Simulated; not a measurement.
## Run report: VSe₂, geometry relaxation (part 1 of 2)

- system: VSe₂ (P-3m1, 3 atoms in the cell)
- method: DFT PBE+U+D3(BJ), scalar-relativistic, plane waves, PAW, Ueff = 3.25 eV on V d, spin-polarised

The structure derives from an entry of the Crystallography Open Database. Figures and captions count atoms from 1; the log counts them from 0 in places.

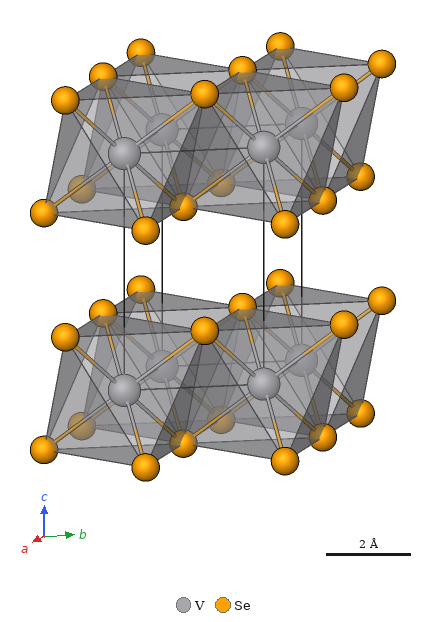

The input geometry (polyhedral view of the cell of the calculation, seen slightly off an axis; polyhedra are completed across the faces of the cell).

The input:
```yaml
crystal:
  lattice:
    - [3.4705383431, 0.0, 0.0]
    - [-1.7352691715, 3.0055743699, 0.0]
    - [0.0, 0.0, 5.7873634022]
  atoms:
    - { symbol: V, position: [0.0, 0.0, 0.0], spin: 1.86 }
    - { symbol: Se, position: [0.3333333333, 0.6666666667, 0.2670017545] }
    - { symbol: Se, position: [0.6666666667, 0.3333333333, 0.7329982455] }
basis:
  ecutwfc: 420
  ecutrho_ratio: 4
kpoints:
  mp_grid: { grid: [10, 10, 6] }
hamiltonian:
  xc: pbe
  hubbard:
    sites:
      - { species: V, l: d, u_eff: 3.25, starting_ns: start.occupation_matrices }
    ns_hold: { iters: 6 }
  dispersion: d3bj
scf:
  occupations: { method: gaussian, width: 0.05 }
  lower_state_search: "off"
output:
  forces: true
  stress: true
  eigenvalues: true
  populations: true
magnetization:
  spin_polarized: true
relax:
  f_tol: 0.01
  max_steps: 40
  cell: { stress_tol: 0.1, fix: [volume] }
```

Command:
```bash
dft run input.yaml --threads 4 --pin off --max-ram 10240MiB --backend cpu --events-out ev --progress --plain --runs-dir out
```

What the program printed:
```
V: projections on atomic orbitals take those of the free atom [Ne] 3s2 3p6 3d3 4s2, of charge +0.00 (hamiltonian.pseudopotentials.projection_atoms); the dataset's partial waves leave at most 5.8e-7 of an orbital's norm unspanned inside its sphere
Se: projections on atomic orbitals take those of the free atom [Ar] 3d10 4s2 4p4, of charge +0.00 (hamiltonian.pseudopotentials.projection_atoms); the dataset's partial waves leave at most 2.3e-6 of an orbital's norm unspanned inside its sphere
hamiltonian.hubbard.sites[].starting_ns: atoms 0 take their starting occupation matrices from start.occupation_matrices, whose run converged (SHA-256 )
Engine: dft, x86_64-unknown-linux-gnu
Pseudopotentials: kind: paw
Pseudopotential: V, paw, valence charge 13, recommended cutoff 420 eV (normal), V.paw
Pseudopotential: Se, paw, valence charge 16, recommended cutoff 420 eV (normal), Se.paw
Functional definition: PBE
  parameter kappa = 0.804
  parameter beta = 0.06672455060314922
  exchange = pbe_x(kappa = kappa, mu = beta*pi^2/3)
  correlation = pbe_c(beta = beta)
Crystal: 3 atoms, lattice volume = 60.368 Å³
Basis set: ecut = 420 eV, 1153 PW (Γ), exchange–correlation on 48×48×80 points (8 copies of the dense FFT grid, shifted against one another)
Bands: 29, of which v1, the nominal top of the filled ones, is band 23 counted from 1 (22 counted from 0)
Symmetry: 12 space group operations
Space group: P-3m1 (ITA 164), of the structure as read, at distance tolerance 3.9e-5 Å
Magnetic group: BNS 164.85 (UNI 1315), of the structure as read, at distance tolerance 3.9e-5 Å
k-points: 72 of 600
Non-local potential: V, projectors of the file, l = 0: 3, l = 1: 2, l = 2: 3, l = 3: 1
Non-local potential: Se, projectors of the file, l = 0: 2, l = 1: 2, l = 2: 3, l = 3: 1
PAW form: soft (Blöchl's): semilocal exchange-correlation on the pseudo side does not see the compensation charge
PAW one-centre angular grid: V, 590 points (default); XC on 64 Gauss nodes
PAW one-centre angular grid: Se, 590 points (default); XC on 64 Gauss nodes
Initial density: superposition of atomic densities (chi_scale 0.1, normalization cell, long waves kept (reshape's long-wave potential 0.05 eV rms))
Starting moments: Σ|m| = 1.86 μB on 1 of 3 sites
Initial wavefunctions: pseudopotential atomic-orbital guess
Functional: x = pbe(κ = 0.804, μ = 0.2195149727645171), c = pbe(β = 0.06672455060314922)
SCF iter   1: F=—  HF=-13853.003723 eV  |F-HF|=—  |Δ(HF+E_count)|=         —  Δρ=8.58e-2 (↑8.58e-2 ↓5.07e-2)  dr2=2.49e1  dr2_m=3.24e-1  M=1.975 μB ∫|m|=2.659 μB  β_m=1.00  ethr=3.10e-3  ⟨swp⟩=5.4  Hψ=15036  notcnv=0
preconditioner: auto → Kerker (q_TF=auto, 2.598 Å⁻¹)  [metal: Δε(μ)=0.012 eV  Ē_g=8.373 eV  σ=0.050 eV  W_gap=0.13  n_scr=22 (ndim 8)  ℏωp=19.7 eV  f_vac=0.004  D(μ)=3.22/eV (n_scr^D=34)]
spin=Collinear: Kerker preconditioning applied to the charge; magnetization (m = ρ↑ − ρ↓) channel mixes plain (no charge-response kernel on spin).
SCF iter   2: F=—  HF=-13851.380378 eV  |F-HF|=—  |Δ(HF+E_count)|=    1.62e0  Δρ=3.57e-2 (↑3.57e-2 ↓1.80e-2)  dr2=2.19e0  dr2_m=1.44e-1  M=1.395 μB ∫|m|=2.483 μB  β_m=0.30  ethr=3.10e-3  ⟨swp⟩=3.0  Hψ=8155  notcnv=0  defer=221
SCF iter   3: F=—  HF=-13851.177743 eV  |F-HF|=—  |Δ(HF+E_count)|=   2.03e-1  Δρ=2.24e-2 (↑2.24e-2 ↓1.43e-2)  dr2=1.63e0  dr2_m=5.37e-2  M=1.421 μB ∫|m|=2.537 μB  β_m=1.00  ethr=3.10e-3  ⟨swp⟩=2.0  Hψ=5146  notcnv=0  defer=245
SCF iter   4: F=—  HF=-13850.866182 eV  |F-HF|=—  |Δ(HF+E_count)|=   3.12e-1  Δρ=6.88e-3 (↑6.88e-3 ↓6.04e-3)  dr2=9.28e-2  dr2_m=1.37e-3  M=1.372 μB ∫|m|=2.582 μB  β_m=1.00  ethr=3.10e-3  ⟨swp⟩=2.3  Hψ=6339  notcnv=0  defer=245
SCF iter   5: F=—  HF=-13850.857550 eV  |F-HF|=—  |Δ(HF+E_count)|=   8.63e-3  Δρ=4.86e-3 (↑4.86e-3 ↓4.22e-3)  dr2=5.65e-2  dr2_m=6.49e-4  M=1.355 μB ∫|m|=2.569 μB  β_m=0.30  ethr=2.06e-4  ⟨swp⟩=2.0  Hψ=5991  notcnv=0  defer=253
SCF iter   6: F=—  HF=-13850.854194 eV  |F-HF|=—  |Δ(HF+E_count)|=   3.36e-3  Δρ=2.83e-3 (↑2.83e-3 ↓1.85e-3)  dr2=6.53e-3  dr2_m=3.60e-4  M=1.371 μB ∫|m|=2.574 μB  β_m=1.00  ethr=1.26e-4  ⟨swp⟩=2.1  Hψ=6447  notcnv=0  defer=253
SCF iter   7: F=—  HF=-13850.854236 eV  |F-HF|=—  |Δ(HF+E_count)|=   4.26e-5  Δρ=2.11e-3 (↑2.11e-3 ↓1.51e-3)  dr2=7.48e-3  dr2_m=1.20e-4  M=1.376 μB ∫|m|=2.583 μB  β_m=1.00  ethr=1.45e-5  ⟨swp⟩=2.0  Hψ=7823  notcnv=0  defer=255
Mixer restart at iter 7: flushing history
SCF iter   8: F=—  HF=-13850.855658 eV  |F-HF|=—  |Δ(HF+E_count)|=         —  Δρ=5.92e-4 (↑5.55e-4 ↓5.92e-4)  dr2=5.65e-4  dr2_m=2.89e-5  M=1.372 μB ∫|m|=2.575 μB  β_m=0.30  ethr=1.45e-5  ⟨swp⟩=2.0  Hψ=5927  notcnv=0  defer=255
SCF iter   9: F=—  HF=-13850.856637 eV  |F-HF|=—  |Δ(HF+E_count)|=   9.79e-4  Δρ=5.45e-4 (↑5.45e-4 ↓3.58e-4)  dr2=1.46e-4  dr2_m=5.25e-5  M=1.372 μB ∫|m|=2.570 μB  β_m=0.30  ethr=1.25e-6  ⟨swp⟩=1.6  Hψ=5220  notcnv=0  defer=255
Mixer restart at iter 9: flushing history
spin-set hold released at iteration 9 (site moments contracting): the magnetisation degrees of freedom join the quasi-Newton model from the next iteration; the mixer history was flushed
SCF iter  10: F=—  HF=-13850.857210 eV  |F-HF|=—  |Δ(HF+E_count)|=   5.73e-4  Δρ=4.57e-4 (↑4.57e-4 ↓2.68e-4)  dr2=1.08e-4  dr2_m=3.79e-5  M=1.372 μB ∫|m|=2.567 μB  β_m=0.65  ethr=3.23e-7  ⟨swp⟩=2.2  Hψ=6168  notcnv=0  defer=255
SCF iter  11: F=—  HF=-13850.857928 eV  |F-HF|=—  |Δ(HF+E_count)|=   7.17e-4  Δρ=1.38e-4 (↑1.38e-4 ↓1.17e-4)  dr2=2.37e-5  dr2_m=3.43e-6  M=1.374 μB ∫|m|=2.560 μB  β_m=0.71  ethr=2.40e-7  ⟨swp⟩=2.0  Hψ=7462  notcnv=0  defer=255
SCF iter  12: F=—  HF=-13850.857947 eV  |F-HF|=—  |Δ(HF+E_count)|=   1.88e-5  Δρ=1.71e-4 (↑1.71e-4 ↓4.46e-5)  dr2=2.53e-5  dr2_m=4.55e-6  M=1.374 μB ∫|m|=2.557 μB  β_m=0.80  ethr=5.26e-8  ⟨swp⟩=2.0  Hψ=5644  notcnv=0  defer=255
SCF iter  13: F=—  HF=-13850.857962 eV  |F-HF|=—  |Δ(HF+E_count)|=   1.57e-5  Δρ=6.01e-5 (↑6.01e-5 ↓5.89e-5)  dr2=1.14e-5  dr2_m=2.14e-7  M=1.375 μB ∫|m|=2.555 μB  β_m=0.77  ethr=5.26e-8  ⟨swp⟩=2.3  Hψ=5697  notcnv=0  defer=255
SCF iter  14: F=—  HF=-13850.857963 eV  |F-HF|=—  |Δ(HF+E_count)|=   8.01e-7  Δρ=2.57e-5 (↑1.77e-5 ↓2.57e-5)  dr2=1.50e-6  dr2_m=5.91e-8  M=1.375 μB ∫|m|=2.554 μB  β_m=0.82  ethr=2.54e-8  ⟨swp⟩=2.4  Hψ=6809  notcnv=0  defer=255
SCF iter  15: F=—  HF=-13850.857964 eV  |F-HF|=—  |Δ(HF+E_count)|=   5.21e-7  Δρ=1.88e-5 (↑1.88e-5 ↓3.80e-6)  dr2=2.65e-7  dr2_m=4.76e-8  M=1.375 μB ∫|m|=2.553 μB  β_m=0.91  ethr=3.34e-9  ⟨swp⟩=2.5  Hψ=6399  notcnv=0  defer=255
SCF iter  16: F=-13850.857964 eV  HF=-13850.857964 eV  |F-HF|=2.78e-8  |Δ(HF+E_count)|=   3.29e-8  Δρ=6.89e-6 (↑6.89e-6 ↓1.68e-6)  dr2=3.89e-8  dr2_m=5.60e-9  M=1.375 μB ∫|m|=2.553 μB  ethr=2.22e-10  ⟨swp⟩=9.0  Hψ=15710  notcnv=0
SCF 1 converged in 16 iterations: F = -13850.857964 eV  dr2 = 3.89e-8
  greatest PAW one-centre occupation: 1.000 electrons in one spin orbital (limit 2), on the Se atom at site 2 (counted from 0), in its partial waves of l = 2
relax step   1: F+E_penalty+E_count = -13850.85796352 eV  Δ(F+E_penalty+E_count) = +0.000e0 eV  max|allowed force component| = 7.100e-2 eV/Å  Δτ_max = 0.0000 Å  P = +0.679 GPa  Ω = 60.368 Å³  fix = [volume]  reactions: volume +0.679 GPa  (16 SCF iters, dr2 threshold 1.00e-7 eV, accepted)
Initial density: handed on by an earlier stage of this run
Starting moments: Σ|m| = 1.86 μB on 1 of 3 sites; this step starts from the density that it was given
Initial wavefunctions: those handed on with the density
iter 1 solved again at ethr=8.63e-7 eV; its pass at ethr=3.10e-3 eV (dr2=3.88e-4 eV) is discarded
SCF iter   1: F=—  HF=-13850.858344 eV  |F-HF|=—  |Δ(HF+E_count)|=         —  Δρ=6.49e-4 (↑5.46e-4 ↓6.49e-4)  dr2=3.73e-4  dr2_m=4.73e-5  M=1.371 μB ∫|m|=2.545 μB  β_m=0.30  ethr=8.63e-7  ⟨swp⟩=2.0  Hψ=17525  notcnv=0
preconditioner: auto → Kerker (q_TF=auto, 2.598 Å⁻¹)  [metal: Δε(μ)=0.005 eV  Ē_g=8.992 eV  σ=0.050 eV  W_gap=0.06  n_scr=22 (ndim 8)  ℏωp=19.7 eV  f_vac=0.018  D(μ)=1.69/eV (n_scr^D=10)]
spin=Collinear: Kerker preconditioning applied to the charge; magnetization (m = ρ↑ − ρ↓) channel mixes plain (no charge-response kernel on spin).
SCF iter   2: F=—  HF=-13850.858287 eV  |F-HF|=—  |Δ(HF+E_count)|=   5.77e-5  Δρ=4.63e-4 (↑3.93e-4 ↓4.63e-4)  dr2=1.88e-4  dr2_m=2.65e-5  M=1.371 μB ∫|m|=2.544 μB  β_m=0.65  ethr=8.28e-7  ⟨swp⟩=1.0  Hψ=4176  notcnv=0
SCF iter   3: F=—  HF=-13850.858243 eV  |F-HF|=—  |Δ(HF+E_count)|=   4.38e-5  Δρ=7.39e-5 (↑7.39e-5 ↓4.48e-5)  dr2=4.51e-6  dr2_m=1.01e-6  M=1.371 μB ∫|m|=2.541 μB  β_m=0.82  ethr=4.18e-7  ⟨swp⟩=2.0  Hψ=6658  notcnv=0
SCF iter   4: F=—  HF=-13850.858246 eV  |F-HF|=—  |Δ(HF+E_count)|=   2.89e-6  Δρ=5.76e-5 (↑5.76e-5 ↓3.87e-5)  dr2=8.39e-6  dr2_m=1.22e-7  M=1.371 μB ∫|m|=2.541 μB  β_m=0.82  ethr=1.00e-8  ⟨swp⟩=2.0  Hψ=7259  notcnv=0
SCF iter   5: F=—  HF=-13850.858245 eV  |F-HF|=—  |Δ(HF+E_count)|=   7.58e-7  Δρ=2.56e-5 (↑2.56e-5 ↓9.54e-6)  dr2=6.79e-7  dr2_m=5.56e-8  M=1.371 μB ∫|m|=2.540 μB  β_m=0.77  ethr=1.00e-8  ⟨swp⟩=2.0  Hψ=4978  notcnv=0
SCF iter   6: F=—  HF=-13850.858245 eV  |F-HF|=—  |Δ(HF+E_count)|=   5.65e-8  Δρ=4.41e-6 (↑4.41e-6 ↓4.18e-6)  dr2=4.92e-8  dr2_m=1.58e-9  M=1.371 μB ∫|m|=2.540 μB  β_m=0.83  ethr=1.51e-9  ⟨swp⟩=3.0  Hψ=7430  notcnv=0
SCF iter   7: F=—  HF=-13850.858245 eV  |F-HF|=—  |Δ(HF+E_count)|=   2.17e-8  Δρ=2.12e-6 (↑2.12e-6 ↓1.83e-6)  dr2=9.39e-9  dr2_m=1.75e-10  M=1.371 μB ∫|m|=2.540 μB  β_m=0.83  ethr=1.09e-10  ⟨swp⟩=1.2  Hψ=12142  notcnv=0
Mixer restart at iter 7: flushing history
SCF iter   8: F=—  HF=-13850.858245 eV  |F-HF|=—  |Δ(HF+E_count)|=         —  Δρ=1.96e-6 (↑1.96e-6 ↓1.95e-6)  dr2=9.83e-9  dr2_m=7.07e-11  M=1.371 μB ∫|m|=2.540 μB  β_m=0.83  ethr=2.09e-11  ⟨swp⟩=1.0  Hψ=4176  notcnv=0
SCF iter   9: F=—  HF=-13850.858270 eV  |F-HF|=—  |Δ(HF+E_count)|=   2.43e-5  Δρ=5.46e-5 (↑5.46e-5 ↓5.16e-5)  dr2=5.31e-7  dr2_m=1.30e-6  M=1.370 μB ∫|m|=2.538 μB  β_m=0.91  ethr=2.09e-11  ⟨swp⟩=4.4  Hψ=12805  notcnv=0
SCF iter  10: F=—  HF=-13850.858275 eV  |F-HF|=—  |Δ(HF+E_count)|=   5.00e-6  Δρ=5.73e-5 (↑5.73e-5 ↓1.81e-5)  dr2=1.14e-6  dr2_m=7.32e-7  M=1.370 μB ∫|m|=2.537 μB  β_m=0.96  ethr=2.09e-11  ⟨swp⟩=3.0  Hψ=8214  notcnv=0
SCF iter  11: F=—  HF=-13850.858275 eV  |F-HF|=—  |Δ(HF+E_count)|=   8.13e-7  Δρ=3.01e-5 (↑3.01e-5 ↓2.97e-5)  dr2=2.67e-6  dr2_m=2.24e-8  M=1.370 μB ∫|m|=2.536 μB  β_m=0.83  ethr=2.09e-11  ⟨swp⟩=3.0  Hψ=9061  notcnv=0
SCF iter  12: F=-13850.858275 eV  HF=-13850.858275 eV  |F-HF|=1.20e-8  |Δ(HF+E_count)|=   1.46e-7  Δρ=6.15e-6 (↑6.15e-6 ↓3.54e-6)  dr2=1.03e-8  dr2_m=1.14e-8  M=1.370 μB ∫|m|=2.536 μB  ethr=2.09e-11  ⟨swp⟩=1.5  Hψ=13108  notcnv=0
SCF 2 converged in 12 iterations: F = -13850.858275 eV  dr2 = 1.03e-8
relax step   2: F+E_penalty+E_count = -13850.85827526 eV  Δ(F+E_penalty+E_count) = -3.117e-4 eV  max|allowed force component| = 4.561e-2 eV/Å  Δτ_max = 0.0114 Å  P = +1.154 GPa  Ω = 60.368 Å³  energy of the carried Pulay correction = -1.820e-18 eV  fix = [volume]  reactions: volume +1.154 GPa  (12 SCF iters, dr2 threshold 3.00e-7 eV, accepted)
iter 1 solved again at ethr=1.10e-7 eV; its pass at ethr=3.10e-3 eV (dr2=4.95e-5 eV) is discarded
```

A run of the PBE+U+D3(BJ) fixed-volume relaxation behind this (3 atoms in its input) needed 37 s on 4 threads of Intel Xeon Platinum 8259CL (Skylake/Cascade Lake), with a peak memory of 0.7 GiB. The host was shared, so the time is rough. The program was a development build.
